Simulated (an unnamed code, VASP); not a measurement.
# CrAgSe2 in two plane-wave programs, part 2 of 2

Aim: how closely do two programs agree when they are given the same cell, functional and k mesh?  The cell comes out of the VASP series on this material, whose earlier steps may have relaxed, scaled or displaced it; both programs get it as it stands.

VASP 6.6.1 and the unnamed code.

So far. Step 2 (VASP: single point, r2SCAN with rVV10): The run ends at a pressure of 0.61 GPa, with forces up to 1.9 eV/Å.

In doubt: warnings of the run leave room for a lower electronic state, so energies may not be the lowest and differences between runs may mislead.

## Step 3: unnamed code: single point, r2SCAN with rVV10

Level of this step: the unnamed code beside VASP: Kohn-Sham DFT, plane waves, r2SCAN with rVV10 (unnamed code).

The unnamed code runs on its default PAW (the set named soft_2) files.

The same cell, functional, mesh and smearing now go to the unnamed code, which takes its cutoff from its data sets.

Input file input.yaml:

```yaml
crystal:
  lattice:
    - [1.841, 1.0629018456, 7.0766666667]
    - [-1.841, 1.0629018456, 7.0766666667]
    - [0.0, -4.2516073824, 14.1533333334]
  atoms:
    - { symbol: Cr, position: [0.0, 0.0, 0.0], spin: 3.0 }
    - { symbol: Cr, position: [0.0, 0.0, 0.5], spin: -3.0 }
    - { symbol: Ag, position: [0.148, 0.148, 0.074] }
    - { symbol: Ag, position: [0.148, 0.148, 0.574] }
    - { symbol: Se, position: [0.264, 0.264, 0.132] }
    - { symbol: Se, position: [0.264, 0.264, 0.632] }
    - { symbol: Se, position: [0.725, 0.725, 0.3625] }
    - { symbol: Se, position: [0.725, 0.725, 0.8625] }
hamiltonian:
  xc: r2scan
  pseudopotentials: { kind: paw }
  dispersion: rvv10
magnetization:
  spin_polarized: true
kpoints:
  mp_grid: { grid: [7, 7, 4] }
scf:
  occupations: { method: gaussian, width: 0.05 }
  n_extra_bands: 11
output:
  forces: true
  stress: true
  eigenvalues: true
```

Started as:

```console
$ dft run input.yaml --threads 4 --pin off --max-ram 9216MiB --backend cpu --events-out ev --progress --plain --runs-dir out
```

Numbers of over 12 decimals in the logs are rounded to 6 here.

The program printed:

```text
basis.fft_grid_basis auto: the FFT boxes are laid along the combinations [[1, -1, 0], [0, 1, 0], [-1, -1, 1]] of the cell's own vectors, 3.682, 7.389 and 6.377 Å long. The dense box has 32×64×54 points. Along the cell's own vectors, as sized, it would have 64×64×125, 4.63 times as many. Of the 2 symmetry operations that the crystal satisfies within crystal.symmetry.tolerance (time reversal apart; of a slab, those tha [...]
scf.n_extra_bands = 11 over 65 filled bands (N_el = 130.0): the run solves 76 bands
Engine: dft, aarch64-unknown-linux-gnu
Pseudopotentials: kind: paw
Pseudopotential: Cr, paw, valence charge 14, recommended cutoff 500 eV (meta_gga), Cr.paw
Pseudopotential: Ag, paw, valence charge 19, recommended cutoff 500 eV (meta_gga), Ag.paw
Pseudopotential: Se, paw, valence charge 16, recommended cutoff 500 eV (meta_gga), Se.paw
Functional definition: r2SCAN+rVV10
  parameter k0 = 0.174
  parameter k1 = 0.065
  parameter a1 = 4.9479
  exchange = r2scan_x(k0 = k0, k1 = k1, a1 = a1)
  correlation = r2scan_c + rvv10(11.95, 0.0093)
Crystal: 8 atoms, lattice volume = 166.172 Å³
Basis set: ecut = 500 eV, 4247 PW (Γ), FFT grids on a1−a2, a2, −a1−a2+a3, exchange–correlation on 128×256×216 points (64 copies of the dense FFT grid, shifted against one another)
Bands: 76, of which v1, the nominal top of the filled ones, is band 65 counted from 1 (64 counted from 0)
Symmetry: 2 space group operations
Space group: Cm (ITA 8), of the structure as read, at distance tolerance 5.5e-5 Å
Magnetic group: BNS 8.35 (UNI 42), of the structure as read, at distance tolerance 5.5e-5 Å
k-points: 60 of 196 (time reversal used)
Non-local potential: Cr, projectors of the file, l = 0: 3, l = 1: 2, l = 2: 3, l = 3: 1
Non-local potential: Ag, projectors of the file, l = 0: 3, l = 1: 2, l = 2: 2, l = 3: 1
Non-local potential: Se, projectors of the file, l = 0: 2, l = 1: 2, l = 2: 3, l = 3: 1
PAW form: soft (Blöchl's): semilocal exchange-correlation on the pseudo side does not see the compensation charge
rVV10 density: all electrons in the spheres
PAW frozen core: Cr, regenerated for the run's functional (the file was generated under x = pbe(κ = 0.804, μ = 0.219515), c = pbe(β = 0.066725))
PAW frozen core: Ag, regenerated for the run's functional (the file was generated under x = pbe(κ = 0.804, μ = 0.219515), c = pbe(β = 0.066725))
PAW frozen core: Se, regenerated for the run's functional (the file was generated under x = pbe(κ = 0.804, μ = 0.219515), c = pbe(β = 0.066725))
PAW one-centre angular grid: Cr, 590 points (default); XC on 160 Gauss nodes
PAW one-centre angular grid: Ag, 590 points (default); XC on 160 Gauss nodes
PAW one-centre angular grid: Se, 590 points (default); XC on 160 Gauss nodes
Initial density: superposition of atomic densities (chi_scale 0.1, normalization cell, long waves kept (reshape's long-wave potential 0.12 eV rms))
Starting moments: Σ|m| = 6 μB on 2 of 8 sites
Starting magnetic order: antiferromagnet; a translation exchanges its spin sublattices: spin-degenerate at every k-point
Initial wavefunctions: pseudopotential atomic-orbital guess
Functional: x = r2scan, c = r2scan + rvv10(b = 11.95, C = 0.0093); τ floored in thin density (d = 2e-4 eV/Å³)
SCF iter   1: F=—  HF=-43880.027380 eV  |F-HF|=—  |Δ(HF+E_count)|=         —  Δρ=3.13e-2 (↑3.13e-2 ↓3.13e-2)  dr2=8.73e0  dr2_τ=4.13e-2  dr2_m=7.65e-1  M=0.000 μB ∫|m|=6.659 μB  β_m=0.30  ethr=3.10e-3  ⟨swp⟩=5.5  Hψ=14030  notcnv=0  defer=23
Mixer restart at iter 1: flushing history
preconditioner: auto → Resta (q_TF=auto, 2.619 Å⁻¹)  ε∞=10.0  [insulator: Δε(μ)=0.202 eV  Ē_g=7.323 eV  σ=0.050 eV  W_gap=1.00  n_scr=50 (ndim 8)  ℏωp=21.9 eV  f_vac=0.044  D(μ)=0.01/eV (n_scr^D=0)  ε∞_Penn≈10.0]
spin=Collinear: Resta preconditioning applied to the charge; magnetization (m = ρ↑ − ρ↓) channel mixes plain (no charge-response kernel on spin).
SCF iter   2: F=—  HF=-43879.684737 eV  |F-HF|=—  |Δ(HF+E_count)|=   3.43e-1  Δρ=2.02e-2 (↑2.02e-2 ↓2.02e-2)  dr2=3.32e0  dr2_τ=1.45e-2  dr2_m=3.50e-1  M=0.000 μB ∫|m|=6.660 μB  β_m=0.30  ethr=3.10e-3  ⟨swp⟩=2.0  Hψ=5748  notcnv=0  defer=195  κ⁻¹=1.0e0(r=1)
SCF iter   3: F=—  HF=-43879.465328 eV  |F-HF|=—  |Δ(HF+E_count)|=   2.19e-1  Δρ=1.06e-2 (↑1.06e-2 ↓1.06e-2)  dr2=7.12e-1  dr2_τ=5.02e-3  dr2_m=6.47e-2  M=0.000 μB ∫|m|=6.698 μB  β_m=0.30  ethr=2.56e-3  ⟨swp⟩=2.0  Hψ=5185  notcnv=0  defer=195  κ⁻¹=3.3e-2(r=2)
SCF iter   4: F=—  HF=-43879.614840 eV  |F-HF|=—  |Δ(HF+E_count)|=   1.50e-1  Δρ=3.41e-3 (↑3.41e-3 ↓3.41e-3)  dr2=1.03e-1  dr2_τ=3.68e-4  dr2_m=7.19e-4  M=0.000 μB ∫|m|=6.755 μB  β_m=0.30  ethr=5.48e-4  ⟨swp⟩=2.5  Hψ=7957  notcnv=0  defer=164  κ⁻¹=3.3e-3(r=3)
SCF iter   5: F=—  HF=-43879.644463 eV  |F-HF|=—  |Δ(HF+E_count)|=         —  Δρ=1.80e-3 (↑1.80e-3 ↓1.80e-3)  dr2=2.41e-2  dr2_τ=2.37e-4  dr2_m=9.03e-4  M=0.000 μB ∫|m|=6.755 μB  β_m=0.30  ethr=7.95e-5  ⟨swp⟩=2.0  Hψ=5742  notcnv=0  defer=164
Mixer restart at iter 5: flushing history
SCF iter   6: F=—  HF=-43879.639962 eV  |F-HF|=—  |Δ(HF+E_count)|=   4.50e-3  Δρ=1.40e-3 (↑1.40e-3 ↓1.40e-3)  dr2=1.64e-2  dr2_τ=1.11e-4  dr2_m=4.04e-4  M=0.000 μB ∫|m|=6.749 μB  β_m=0.30  ethr=1.86e-5  ⟨swp⟩=2.0  Hψ=5282  notcnv=0  defer=164  κ⁻¹=1.0e0(r=1)
SCF iter   7: F=—  HF=-43879.636764 eV  |F-HF|=—  |Δ(HF+E_count)|=   3.20e-3  Δρ=3.50e-4 (↑3.50e-4 ↓3.50e-4)  dr2=7.63e-4  dr2_τ=1.33e-5  dr2_m=4.30e-5  M=0.000 μB ∫|m|=6.731 μB  β_m=0.30  ethr=1.26e-5  ⟨swp⟩=2.0  Hψ=8836  notcnv=0  defer=164  κ⁻¹=5.8e-3(r=2)
SCF iter   8: F=—  HF=-43879.636326 eV  |F-HF|=—  |Δ(HF+E_count)|=   4.37e-4  Δρ=3.56e-4 (↑3.56e-4 ↓3.56e-4)  dr2=1.22e-3  dr2_τ=6.65e-6  dr2_m=1.05e-5  M=0.000 μB ∫|m|=6.737 μB  β_m=0.30  ethr=5.87e-7  ⟨swp⟩=2.0  Hψ=8846  notcnv=0  defer=164  κ⁻¹=5.0e-4(r=3)
SCF iter   9: F=—  HF=-43879.636106 eV  |F-HF|=—  |Δ(HF+E_count)|=   2.20e-4  Δρ=4.67e-4 (↑4.67e-4 ↓4.67e-4)  dr2=1.91e-3  dr2_τ=1.17e-5  dr2_m=2.45e-5  M=0.000 μB ∫|m|=6.738 μB  β_m=0.30  ethr=5.87e-7  ⟨swp⟩=1.9  Hψ=4660  notcnv=0  defer=164  κ⁻¹=3.8e-4(r=4)
SCF iter  10: F=—  HF=-43879.636668 eV  |F-HF|=—  |Δ(HF+E_count)|=   5.62e-4  Δρ=9.02e-5 (↑9.02e-5 ↓9.02e-5)  dr2=6.97e-5  dr2_τ=5.40e-7  dr2_m=3.30e-6  M=0.000 μB ∫|m|=6.737 μB  β_m=0.30  ethr=5.87e-7  ⟨swp⟩=2.0  Hψ=6660  notcnv=0  defer=164  κ⁻¹=1.6e-5(r=5)
SCF iter  11: F=—  HF=-43879.636772 eV  |F-HF|=—  |Δ(HF+E_count)|=   1.03e-4  Δρ=7.69e-5 (↑7.69e-5 ↓7.69e-5)  dr2=5.97e-5  dr2_τ=2.56e-7  dr2_m=1.30e-6  M=0.000 μB ∫|m|=6.737 μB  β_m=0.30  ethr=5.36e-8  ⟨swp⟩=2.0  Hψ=6756  notcnv=0  defer=164  κ⁻¹=4.5e-6(r=6)
SCF iter  12: F=—  HF=-43879.636764 eV  |F-HF|=—  |Δ(HF+E_count)|=   7.35e-6  Δρ=3.96e-5 (↑3.96e-5 ↓3.96e-5)  dr2=1.09e-5  dr2_τ=9.43e-8  dr2_m=9.29e-8  M=0.000 μB ∫|m|=6.736 μB  β_m=0.30  ethr=4.59e-8  ⟨swp⟩=2.0  Hψ=8340  notcnv=0  defer=164  κ⁻¹=3.5e-6(r=7)
SCF iter  13: F=—  HF=-43879.636767 eV  |F-HF|=—  |Δ(HF+E_count)|=   2.30e-6  Δρ=2.15e-5 (↑2.15e-5 ↓2.15e-5)  dr2=3.77e-6  dr2_τ=3.06e-8  dr2_m=1.75e-8  M=0.000 μB ∫|m|=6.736 μB  β_m=0.30  ethr=8.41e-9  ⟨swp⟩=2.0  Hψ=4849  notcnv=0  defer=163  κ⁻¹=3.2e-6(r=8)
SCF iter  14: F=—  HF=-43879.636767 eV  |F-HF|=—  |Δ(HF+E_count)|=   1.02e-8  Δρ=5.96e-6 (↑5.96e-6 ↓5.96e-6)  dr2=3.17e-7  dr2_τ=1.52e-9  dr2_m=1.18e-9  M=0.000 μB ∫|m|=6.736 μB  β_m=0.30  ethr=2.90e-9  ⟨swp⟩=2.0  Hψ=5430  notcnv=0  defer=163  κ⁻¹=1.5e-6(r=8)
SCF iter  15: F=-43879.636767 eV  HF=-43879.636767 eV  |F-HF|=6.37e-9  |Δ(HF+E_count)|=   1.71e-8  Δρ=2.17e-6 (↑2.17e-6 ↓2.17e-6)  dr2=2.61e-8  dr2_τ=3.38e-10  dr2_m=5.10e-10  M=0.000 μB ∫|m|=6.736 μB  ethr=7.69e-11  ⟨swp⟩=8.8  Hψ=17864  notcnv=0
SCF 1 converged in 15 iterations: F = -43879.636767 eV  dr2 = 2.61e-8
  greatest PAW one-centre occupation: 1.002 electrons in one spin orbital (limit 2), on the Ag atom at site 3 (counted from 0), in its partial waves of l = 1
WARN: an SCF from ferromagnetic starting moments (-3.00, -3.00, 0.00, 0.00, 0.00, 0.00, 0.00, 0.00 Bohr magnetons, atom by atom) was not made, by what the run has read of turns of its moments that order reads lower: the deck asks for what bars it, or types moments that do (magnetization.spin_polarized, in the input reference, names some of the keys), or the run goes by scf.lower_state_search: light, the default, which as a rule tries one only behind a close that has lost an order of both signs, or on which an open d or half-filled 4f shell of a PAW file has lost a moment that was set nearer to Hund's than to what is left; [rest of the remark cut]
this state was not tested for a lower state beside it, because the mixer in use, unlike msr1, does not test its closes by its own steps (another_mixer; see scf.mixing.algorithm and scf.lower_state_search)
SCF converged after 15 iterations
Magnetization: 0.0000 μB (65.0000 up, 65.0000 down)
Absolute magnetization: 6.7440 μB (∫|ρ↑−ρ↓|, with the PAW one-centre terms)
Spin contamination: 3.1303 ħ² per cell (⟨S²⟩ above its minimum at these occupations)
Per-site moments (μB) at R_I (Å): [(2.774600, 1.014844), (-2.774600, 1.014844), (0.00347428, 1.015856), (-0.00347428, 1.015856), (-0.029304, 1.015856), (0.029304, 1.015856), (0.017423, 1.014844), (-0.017423, 1.014844)]
Free energy (F): -43879.636767 eV
Harris-Foulkes:  -43879.636767 eV  (|F-HF|=6.37e-9)
Internal energy: -43879.636767 eV  (E = F + TS)
E sigma→0 (E₀):  -43879.636767 eV
Fermi energy:    11.124014 eV
--- Per-component energies (eV) ---
  E_band       = -2698.675458
  E_kinetic    = 2218.385491
  E_local      = -18518.184555  (includes V_loc(G=0)·N_el)
  E_nonlocal   = -2048.564934
  E_hartree    = 8721.090405
  E_xc         = -1012.305469
  E_vxc        = -1340.943077  (∫ρ·V_xc dr)
  E_paw        = -17960.196619  (= ΣΔE_a)
  E_vpaw       = -534.540767  (= ΣTr[D̂ρ^β])
  E_aug_tail   = -0.000488  (compensation charges beyond the density's cutoff)
  E_vtau       = 82.996365  (kinetic-family band-sum trace: ∫τ·v_τ [+ j·A + Jᵃ·Aᵃ] dr)
  E_ewald      = -15271.238241
  E_core_change = -8.622357  (= ΣΔE_core)
  E_smearing   = -0.000000  (= −TS)
  E_closure    = 0.000000  (closes the sum)
  Σ components = -43879.636767   (vs F -43879.636767, Δ=0.00e0)
--- Forces (eV/Å), atoms counted from 1 ---
  atom   1  Cr     0.00000000     0.03373781    -1.86778005
  atom   2  Cr     0.00000000     0.03373781    -1.86778005
  atom   3  Ag     0.00000000     0.00885098    -0.41201502
  atom   4  Ag     0.00000000     0.00885098    -0.41201502
  atom   5  Se     0.00000000     0.01450354     0.92591080
  atom   6  Se     0.00000000     0.01450354     0.92591080
  atom   7  Se     0.00000000    -0.05709367     1.35389559
  atom   8  Se     0.00000000    -0.05709367     1.35389559
  max |Σ_I F_I| component: 2.26e-5 eV/Å
--- Stress (GPa, compression-positive) ---
        0.716900       0.000000       0.000000
        0.000000       0.131627      -0.155196
        0.000000      -0.155178       1.279245
  P = ⅓ Tr σ = 0.7093 GPa (7.093 kbar)
--- Band table (eV; the first three rows and the last of 120) ---
  k-point 0 ↑: bands = [... 61 lower, 9.2982, 9.6758, 10.7310, 10.7319, 12.1751, 12.2427, 12.2668, 12.7242, ... 7 higher]
  k-point 1 ↑: bands = [... 61 lower, 9.5507, 9.8773, 10.0096, 10.5321, 11.9528, 12.3816, 12.4748, 12.7946, ... 7 higher]
  k-point 2 ↑: bands = [... 61 lower, 9.7325, 9.9333, 10.1369, 10.3334, 11.5378, 12.4359, 12.6408, 12.7305, ... 7 higher]
  k-point 59 ↓: bands = [... 61 lower, 9.1878, 9.4863, 9.6874, 10.0097, 11.8651, 12.0942, 12.7870, 13.0361, ... 7 higher]
```

The job ended after 1.8 min (4 threads of Arm Neoverse V1, shared host; peak memory 1.8 GiB; 7 min of CPU time).

The column dr2 measures how far the density is from self-consistency, as an energy; F and HF (Harris–Foulkes) agree once it is small.

The run ends at a pressure of 0.71 GPa, with forces up to 1.9 eV/Å.

## Step 4: Side by side

Known differences besides the PAW data sets themselves: VASP keeps PBE cores, the unnamed code makes them for the functional; the data sets hold 130 valence electrons in the unnamed code (default PAW (the set named soft_2) files) and 70 in VASP; the cutoff is 500 eV in the unnamed code and 400 eV in VASP; site moments are counted in spheres of each program's own size. Total energies have different zeros and are not compared.

Both answers:

```tsv
quantity	unnamed code	VASP	difference
pressure (GPa)	0.71	0.61	+0.10
gap on the k mesh (eV)	0.787	0.757	+0.030
moment on Cr1 (μB)	2.77	2.94	-0.17
moment on Cr2 (μB)	-2.77	-2.94	+0.17
```

Forces (eV/Å; atoms numbered as in POSCAR):

```tsv
atom	unnamed code x, y, z	VASP x, y, z
Cr1	0.000, 0.034, -1.868	0.000, 0.034, -1.875
Cr2	0.000, 0.034, -1.868	0.000, 0.034, -1.875
Ag3	0.000, 0.009, -0.412	0.000, 0.009, -0.396
Ag4	0.000, 0.009, -0.412	0.000, 0.009, -0.396
Se5	0.000, 0.015, 0.926	0.000, 0.015, 0.901
Se6	0.000, 0.015, 0.926	0.000, 0.015, 0.901
Se7	0.000, -0.057, 1.354	0.000, -0.059, 1.370
Se8	0.000, -0.057, 1.354	0.000, -0.059, 1.370
```

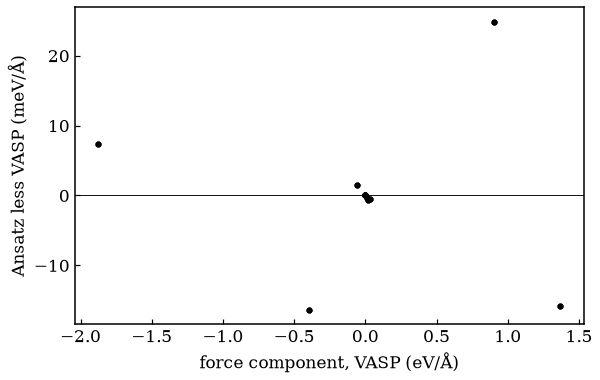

Difference of the force components against their size.

The forces differ by 10.0 meV/Å r.m.s., which is 1.4 % of the r.m.s. force of 0.73 eV/Å (both taken over all components). The unnamed code's pressure holds a Pulay correction of 0.04 GPa; VASP's holds none.

## Step 5: Outcome

- r.m.s. force difference (single point, r2SCAN with rVV10): 1.4 % of the r.m.s. force

In words: The r.m.s. force difference is 1.4 % of the r.m.s. force (single point, r2SCAN with rVV10), within the 3 % picked in this series as the mark of a large difference. How closely two codes agree says nothing of how well the functional describes the real material.

[Lines on the potential files, build, host, timing and source positions are cut from VASP's logs without a mark.]

[Logs are printed without paths, hosts, clocks, repeated set-up lines and the standing remarks that a program may print on its own settings, such as how far it seeks lower states.]

[Hosts, paths, dates, database ids (printed as entryN), source tags and the programs' standing remarks are cut or masked in the printed files.]
